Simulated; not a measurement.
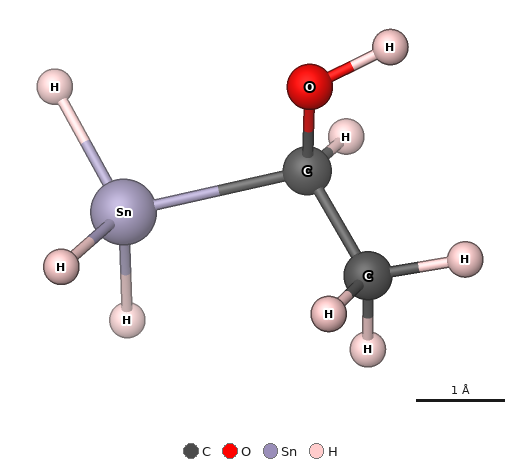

The input geometry (ball-and-stick view, seen at a tilt). Sticks mark near contacts. Bond lengths as drawn: C–C 1.46 Å, C–H 1.07 to 1.15 Å, C–O 1.37 Å, C–Sn 2.18 Å, H–O 1.03 Å and H–Sn 1.69 to 1.79 Å.

## Geometry relaxation of C2H8OSn

C2H8OSn, SMILES C[CH](O)[SnH3], computed with RKS PBE-D4/def2-SVP.

The geometry: force-field start. Figures and captions count atoms from 1; the log counts them from 0 in places.

## Input
```yaml
crystal:
  periodic: [false, false, false]
  atoms:
    - {symbol: C, position_ang: [-0.935100, 0.992900, 0.174300]}
    - {symbol: C, position_ang: [-0.166000, -0.181400, 0.575100]}
    - {symbol: O, position_ang: [0.734700, 0.177500, 1.549000]}
    - {symbol: Sn, position_ang: [0.970100, -0.936800, -1.130600]}
    - {symbol: H, position_ang: [-1.703800, 0.747000, -0.649500]}
    - {symbol: H, position_ang: [-1.550400, 1.442900, 1.033300]}
    - {symbol: H, position_ang: [-0.289500, 1.840500, -0.217800]}
    - {symbol: H, position_ang: [-0.800000, -0.964000, 0.941700]}
    - {symbol: H, position_ang: [0.266100, 0.273100, 2.455800]}
    - {symbol: H, position_ang: [1.968800, 0.292500, -1.722900]}
    - {symbol: H, position_ang: [-0.265900, -1.398700, -2.344300]}
    - {symbol: H, position_ang: [1.848000, -2.340700, -0.630200]}
basis:
  gaussian: {orbitals: def2-SVP}
hamiltonian: {xc: pbe, dispersion: d4}
relax: {f_tol: 0.03, max_steps: 200}
```

Run as:
```bash
dft run in.yaml --threads 4 --pin off --events-out ev --progress --plain --max-ram 10444MiB
```

## What the program printed
```
Functional definition: PBE
  name "PBE"
  cite "Perdew, Burke & Ernzerhof, Phys. Rev. Lett. 77, 3865 (1996) doi:10.1103/PhysRevLett.77.3865"
  parent pbe
  parameter kappa = 0.804
  parameter beta = 0.06672455060314922
  exchange = pbe_x(kappa = kappa, mu = beta*pi^2/3)
  correlation = pbe_c(beta = beta)
1214 factors; their error is unknown
mean field evaluation 1: about -10062.2913 eV, gradient 6.5e1 eV
mean field evaluation 2: about -9974.9419 eV, gradient 1.6e2 eV
mean field evaluation 4: about -10072.1936 eV, gradient 1.1e1 eV
mean field evaluation 8: about -10072.6011 eV, gradient 6.8e-2 eV
mean field evaluation 16: about -10072.5625 eV, gradient 4.8e-5 eV
mean field -10072.56246463 eV, -370.1598431470 hartree, gradient 4.8e-5 eV, S^2 0.000000; 0 other end points of the search recorded, 0 dependent functions left out
the calculation of the forces begins
reference -10072.56250702 eV, -370.1598447049 hartree; 25, 25 occupied and 83, 83 virtual orbitals, 1214 factors
relax step   1: F+E_penalty+E_count = -10072.79496702 eV  Δ(F+E_penalty+E_count) = +0.000e0 eV  max|allowed force component| = 3.130e0 eV/Å  Δτ_max = 0.0000 Å  (28 SCF iters, accepted)
these checks for a lower state are left out or cut short: starts, cluster_reference, orbital_swaps, neighbouring_geometries, increment
1214 factors; their error is unknown
mean field -10072.85552997 eV, -370.1706130998 hartree, gradient 2.5e-5 eV, S^2 0.000000; 0 other end points of the search recorded, 0 dependent functions left out
the calculation of the forces begins
reference -10072.85557279 eV, -370.1706146733 hartree; 25, 25 occupied and 83, 83 virtual orbitals, 1214 factors
relax step   2: F+E_penalty+E_count = -10073.08367064 eV  Δ(F+E_penalty+E_count) = -2.887e-1 eV  max|allowed force component| = 9.060e-1 eV/Å  Δτ_max = 0.1930 Å  (28 SCF iters, accepted)
these checks for a lower state are left out or cut short: starts, cluster_reference, orbital_swaps, neighbouring_geometries, increment
1214 factors; their error is unknown
mean field -10072.91148986 eV, -370.1726695877 hartree, gradient 1.6e-5 eV, S^2 0.000000; 0 other end points of the search recorded, 0 dependent functions left out
the calculation of the forces begins
reference -10072.91153234 eV, -370.1726711489 hartree; 25, 25 occupied and 83, 83 virtual orbitals, 1214 factors
relax step   3: F+E_penalty+E_count = -10073.14083484 eV  Δ(F+E_penalty+E_count) = -5.716e-2 eV  max|allowed force component| = 3.632e-1 eV/Å  Δτ_max = 0.0859 Å  (29 SCF iters, accepted)
these checks for a lower state are left out or cut short: starts, cluster_reference, orbital_swaps, neighbouring_geometries, increment
1214 factors; their error is unknown
mean field evaluation 32: about -10072.8912 eV, gradient 4.9e0 eV
mean field -10072.92395560 eV, -370.1731276952 hartree, gradient 1.6e-5 eV, S^2 0.000000; 0 other end points of the search recorded, 0 dependent functions left out
the calculation of the forces begins
reference -10072.92399810 eV, -370.1731292571 hartree; 25, 25 occupied and 83, 83 virtual orbitals, 1214 factors
relax step   4: F+E_penalty+E_count = -10073.15336552 eV  Δ(F+E_penalty+E_count) = -1.253e-2 eV  max|allowed force component| = 1.477e-1 eV/Å  Δτ_max = 0.1001 Å  (29 SCF iters, accepted)
these checks for a lower state are left out or cut short: starts, cluster_reference, orbital_swaps, neighbouring_geometries, increment
1214 factors; their error is unknown
mean field -10072.92203465 eV, -370.1730571016 hartree, gradient 1.5e-5 eV, S^2 0.000000; 0 other end points of the search recorded, 0 dependent functions left out
the calculation of the forces begins
reference -10072.92207708 eV, -370.1730586607 hartree; 25, 25 occupied and 83, 83 virtual orbitals, 1214 factors
relax step   5: F+E_penalty+E_count = -10073.15135553 eV  Δ(F+E_penalty+E_count) = +2.010e-3 eV  max|allowed force component| = 2.103e-1 eV/Å  Δτ_max = 0.0774 Å  (30 SCF iters, rejected (line search))
these checks for a lower state are left out or cut short: starts, cluster_reference, orbital_swaps, neighbouring_geometries, increment
1214 factors; their error is unknown
mean field -10072.92782919 eV, -370.1732700470 hartree, gradient 1.5e-5 eV, S^2 0.000000; 0 other end points of the search recorded, 0 dependent functions left out
the calculation of the forces begins
reference -10072.92787168 eV, -370.1732716084 hartree; 25, 25 occupied and 83, 83 virtual orbitals, 1214 factors
relax step   6: F+E_penalty+E_count = -10073.15716032 eV  Δ(F+E_penalty+E_count) = -3.795e-3 eV  max|allowed force component| = 3.959e-2 eV/Å  Δτ_max = 0.0387 Å  (29 SCF iters, accepted)
these checks for a lower state are left out or cut short: starts, cluster_reference, orbital_swaps, neighbouring_geometries, increment
1214 factors; their error is unknown
mean field -10072.92864226 eV, -370.1732999268 hartree, gradient 1.5e-5 eV, S^2 0.000000; 0 other end points of the search recorded, 0 dependent functions left out
the calculation of the forces begins
reference -10072.92868474 eV, -370.1733014878 hartree; 25, 25 occupied and 83, 83 virtual orbitals, 1214 factors
relax step   7: F+E_penalty+E_count = -10073.15780244 eV  Δ(F+E_penalty+E_count) = -6.421e-4 eV  max|allowed force component| = 1.423e-2 eV/Å  Δτ_max = 0.0159 Å  (31 SCF iters, accepted)
1214 factors; their error is unknown
mean field evaluation 64: about -10072.4251 eV, gradient 1.4e1 eV
```

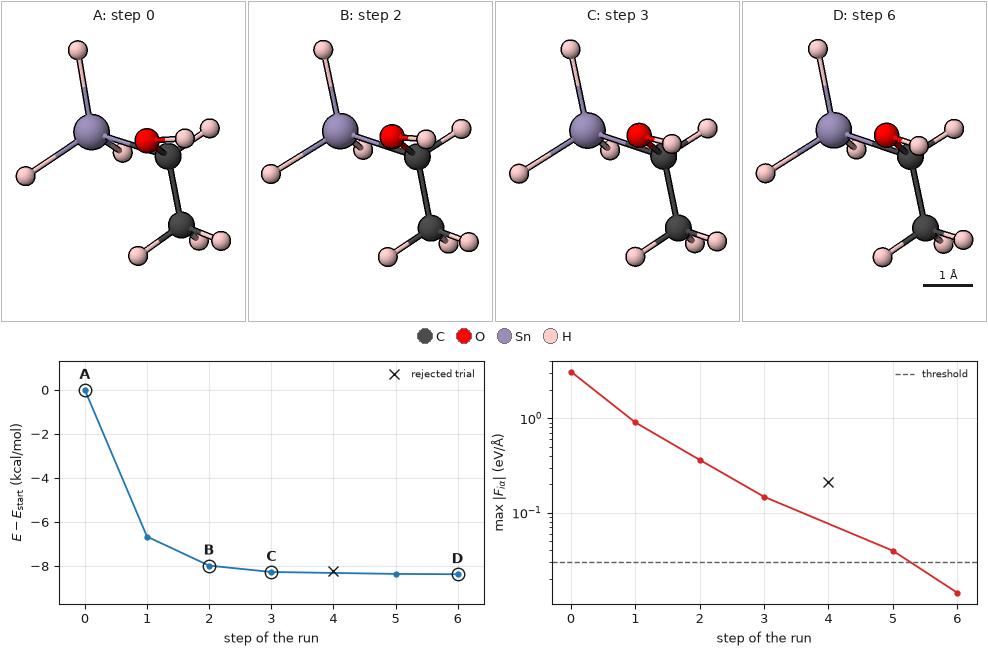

Frames of the relaxation (ball-and-stick view, seen at a tilt) above the curves, on which the letters mark them (the first geometry is step 0 here and step 1 in the log).

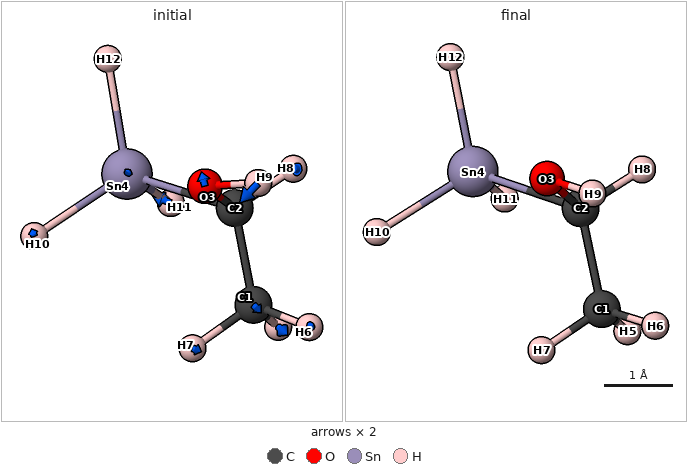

Before (left) and after (right) the relaxation, at one scale (ball-and-stick view, seen at a tilt). The blue arrows give the displacements, magnified 2 times. The largest move after the best rigid fit is that of H9, 0.21 Å. By element the largest moves are H 0.21 Å, O 0.12 Å, C 0.09 Å, Sn 0.05 Å. Among the contacts that change: C1–C2 1.460 → 1.525 Å, Sn4–H11 1.793 → 1.735 Å, C2–O3 1.374 → 1.422 Å, O3–H9 1.025 → 0.978 Å. Among the angles that change: C2–Sn4–H11 105.0° → 110.4°, O3–C2–Sn4 107.6° → 103.9°, C1–C2–O3 109.3° → 112.7°. The energy falls by 8.37 kcal/mol in 6 geometry steps. Largest force component: 3.1 eV/Å at the start, 0.014 eV/Å at the end. The line search rejected the trial step at point 4 (counted from 0) and went back. (Atoms are counted from 1 in the order of the input.)

```
mean field -10072.92864226 eV, -370.1732999268 hartree, gradient 1.8e-5 eV, S^2 0.000000; 1 other end points of the search recorded, 0 dependent functions left out
the calculation of the forces begins
reference -10072.92868474 eV, -370.1733014878 hartree; 25, 25 occupied and 83, 83 virtual orbitals, 1214 factors
Total energy: -10073.15784491 eV, -370.1817229689 hartree
Atom 0 at    -1.006345     1.047552     0.202048 Å, force     0.000757     0.000881     0.005668 eV/Å
Atom 1 at    -0.197409    -0.191298     0.572447 Å, force    -0.008716     0.014225     0.006216 eV/Å
Atom 2 at     0.793742     0.074301     1.557496 Å, force     0.004453    -0.004958    -0.007055 eV/Å
Atom 3 at     0.949186    -0.987989    -1.129932 Å, force     0.007022    -0.003949    -0.000911 eV/Å
Atom 4 at    -1.768441     0.824250    -0.573161 Å, force    -0.002494    -0.000819     0.000464 eV/Å
Atom 5 at    -1.551049     1.441686     1.091628 Å, force     0.000710    -0.002059    -0.002993 eV/Å
Atom 6 at    -0.353831     1.862695    -0.172991 Å, force     0.001875    -0.003952     0.001450 eV/Å
Atom 7 at    -0.892690    -1.004827     0.897921 Å, force     0.003786    -0.002837    -0.006088 eV/Å
Atom 8 at     0.339411     0.438493     2.342893 Å, force    -0.001164     0.000560     0.000322 eV/Å
Atom 9 at     2.015682     0.251286    -1.695457 Å, force    -0.003246    -0.004668     0.000880 eV/Å
Atom 10 at    -0.120113    -1.443967    -2.418376 Å, force     0.004158    -0.000979     0.002170 eV/Å
Atom 11 at     1.868858    -2.367383    -0.640617 Å, force    -0.007141     0.008557    -0.000123 eV/Å
Dipole moment:    -0.357554     0.130918     0.201143 e Å
```

## Trajectory as extended XYZ (Å, eV, eV/Å), 7 frames, from step=1 to step=7
```
12
Properties=species:S:1:pos:R:3:forces:R:3 step=1 energy=-10072.79497
C    -0.9351    0.9929    0.1743   -2.4700   2.1186  -1.3676
C    -0.1660   -0.1814    0.5751    0.5684  -0.0296  -0.3491
O     0.7347    0.1775    1.5490    1.1377   0.3436   3.1298
Sn    0.9701   -0.9368   -1.1306   -0.7629  -0.7906  -0.2384
H    -1.7038    0.7470   -0.6495    0.7155   0.3016   0.7601
H    -1.5504    1.4429    1.0333    0.5247  -0.4154  -0.5665
H    -0.2895    1.8405   -0.2178   -0.3432  -0.6104   0.2794
H    -0.8000   -0.9640    0.9417   -1.0466  -1.2528   0.1166
H     0.2661    0.2731    2.4558    0.7528  -0.1435  -1.8023
H     1.9688    0.2925   -1.7229    0.3082   0.3085  -0.1887
H    -0.2659   -1.3987   -2.3443    0.5430   0.1442   0.3288
H     1.8480   -2.3407   -0.6302    0.0723   0.0258  -0.1021
12
Properties=species:S:1:pos:R:3:forces:R:3 step=2 energy=-10073.08367
C    -1.0064    1.0555    0.1947   -0.7981   0.9060  -0.3965
C    -0.1889   -0.1330    0.5946    0.2919  -0.6278  -0.1905
O     0.7793    0.1637    1.5710    0.1972   0.1377   0.8370
Sn    0.9270   -1.0150   -1.1068    0.5286   0.3829   0.1154
H    -1.7561    0.8276   -0.6124    0.3113  -0.0105   0.3118
H    -1.5967    1.4696    1.0602    0.2026  -0.1871  -0.1925
H    -0.3688    1.8950   -0.1753   -0.0731  -0.2046   0.0786
H    -0.8345   -0.9747    0.9044   -0.3672  -0.1866   0.1983
H     0.3334    0.2971    2.4472    0.1961  -0.0687  -0.6673
H     1.9836    0.2158   -1.7388   -0.0238  -0.0541   0.0700
H    -0.0899   -1.4604   -2.3940   -0.3889  -0.1373  -0.2971
H     1.8951   -2.3965   -0.7108   -0.0767   0.0500   0.1329
12
Properties=species:S:1:pos:R:3:forces:R:3 step=3 energy=-10073.14084
C    -1.0059    1.0414    0.1802   -0.2201   0.3632   0.0860
C    -0.2086   -0.1779    0.5991    0.1202  -0.2652  -0.2483
O     0.7975    0.1096    1.5551    0.0490   0.0340   0.2220
Sn    0.9381   -0.9711   -1.1255    0.1329  -0.0033   0.1713
H    -1.7571    0.8135   -0.6046    0.0160  -0.0841   0.0052
H    -1.5672    1.4707    1.0436    0.0093  -0.0132   0.0053
H    -0.3483    1.8482   -0.2050    0.0279  -0.0276   0.0109
H    -0.9009   -0.9867    0.9520    0.0998   0.0557  -0.0896
H     0.3654    0.3173    2.4092    0.0006   0.0150  -0.1195
H     2.0147    0.2561   -1.7279   -0.1056  -0.0541   0.0834
H    -0.1290   -1.4318   -2.3978   -0.0999  -0.0459  -0.1205
H     1.8783   -2.3444   -0.6445   -0.0300   0.0254  -0.0061
12
Properties=species:S:1:pos:R:3:forces:R:3 step=4 energy=-10073.15337
C    -1.0052    1.0437    0.1938   -0.0534   0.0651  -0.0514
C    -0.1965   -0.1871    0.5885   -0.0249  -0.1016  -0.0349
O     0.8045    0.0826    1.5598    0.0849   0.0125  -0.1019
Sn    0.9357   -0.9863   -1.1275    0.0996   0.0219   0.0813
H    -1.7398    0.8096   -0.6083    0.0530   0.0165   0.0612
H    -1.5863    1.4501    1.0542    0.0294  -0.0382   0.0321
H    -0.3429    1.8586   -0.1666   -0.0165  -0.0196  -0.0086
H    -0.8865   -0.9960    0.9387    0.0019   0.0113  -0.0860
H     0.3543    0.4045    2.3613   -0.0580   0.0699   0.1477
H     2.0035    0.2567   -1.6933   -0.0353  -0.0263   0.0173
H    -0.1345   -1.4278   -2.4113   -0.0503  -0.0285  -0.0533
H     1.8706   -2.3639   -0.6552   -0.0303   0.0171  -0.0034
12
Properties=species:S:1:pos:R:3:forces:R:3 step=5 energy=-10073.15136 accepted=F
C    -1.0041    1.0499    0.2008   -0.0306  -0.1018  -0.1149
C    -0.1973   -0.1891    0.5758    0.0596   0.1832   0.0051
O     0.7920    0.0931    1.5622   -0.0068  -0.2103  -0.1307
Sn    0.9480   -0.9889   -1.1259    0.0525   0.0604   0.0056
H    -1.7860    0.8028   -0.5465   -0.0278   0.0355  -0.0239
H    -1.5244    1.4732    1.0895    0.0004  -0.0045   0.0404
H    -0.3581    1.8456   -0.2209    0.0127   0.0430   0.0224
H    -0.8971   -1.0081    0.8728    0.0411  -0.0034   0.1799
H     0.3391    0.4078    2.3675   -0.0855   0.0252   0.0254
H     2.0115    0.2585   -1.6806    0.0021  -0.0138  -0.0103
H    -0.1196   -1.4338   -2.4180   -0.0043  -0.0122  -0.0011
H     1.8730   -2.3663   -0.6428   -0.0135  -0.0011   0.0023
12
Properties=species:S:1:pos:R:3:forces:R:3 step=6 energy=-10073.15716
C    -1.0042    1.0443    0.1975   -0.0148   0.0146   0.0082
C    -0.1965   -0.1913    0.5800    0.0041  -0.0369  -0.0396
O     0.7971    0.0764    1.5617   -0.0079   0.0126  -0.0310
Sn    0.9438   -0.9868   -1.1290    0.0331   0.0014   0.0344
H    -1.7596    0.8175   -0.5846    0.0199  -0.0032   0.0228
H    -1.5578    1.4424    1.0791   -0.0045   0.0097   0.0112
H    -0.3481    1.8575   -0.1756   -0.0019  -0.0006   0.0011
H    -0.8905   -1.0028    0.9132    0.0002  -0.0006  -0.0280
H     0.3408    0.4333    2.3485    0.0016   0.0166   0.0340
H     2.0098    0.2547   -1.6915   -0.0068  -0.0044   0.0023
H    -0.1257   -1.4344   -2.4170   -0.0160  -0.0104  -0.0152
H     1.8678   -2.3661   -0.6486   -0.0070   0.0010  -0.0002
12
Properties=species:S:1:pos:R:3:forces:R:3 step=7 energy=-10073.15780
C    -1.0063    1.0476    0.2020    0.0008   0.0009   0.0057
C    -0.1974   -0.1913    0.5724   -0.0087   0.0142   0.0062
O     0.7937    0.0743    1.5575    0.0045  -0.0050  -0.0071
Sn    0.9492   -0.9880   -1.1299    0.0070  -0.0039  -0.0009
H    -1.7684    0.8243   -0.5732   -0.0025  -0.0008   0.0005
H    -1.5510    1.4417    1.0916    0.0007  -0.0021  -0.0030
H    -0.3538    1.8627   -0.1730    0.0019  -0.0040   0.0014
H    -0.8927   -1.0048    0.8979    0.0038  -0.0028  -0.0061
H     0.3394    0.4385    2.3429   -0.0012   0.0006   0.0003
H     2.0157    0.2513   -1.6955   -0.0032  -0.0047   0.0009
H    -0.1201   -1.4440   -2.4184    0.0042  -0.0010   0.0022
H     1.8689   -2.3674   -0.6406   -0.0071   0.0086  -0.0001
```

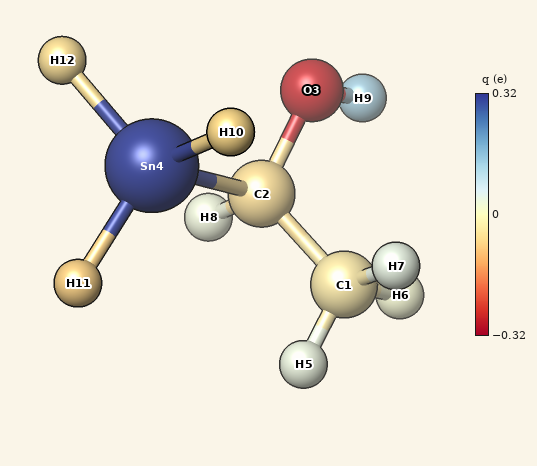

Mulliken charges, as the colour of each atom (ball-and-stick view, seen at a tilt; atoms are numbered from 1 in the order of the input). By element: C −0.07 to −0.04, O −0.28, Sn +0.31 and H −0.08 to +0.16 e.

## Summary

```csv
quantity,value
outcome,converged
total energy,−10073.1578 eV
mean-field energy,−10072.9287 eV
dispersion energy,−0.2292 eV
SCF solution under orbital rotations,stable
largest force (length of the vector) at the end,0.018 eV/Å
dipole moment,2.07 D
hardware,"4 threads of Arm Neoverse V2, 23 GiB of memory available, shared host"
wall time,8 s (CPU time 28 s)
peak memory,0.15 GiB
```
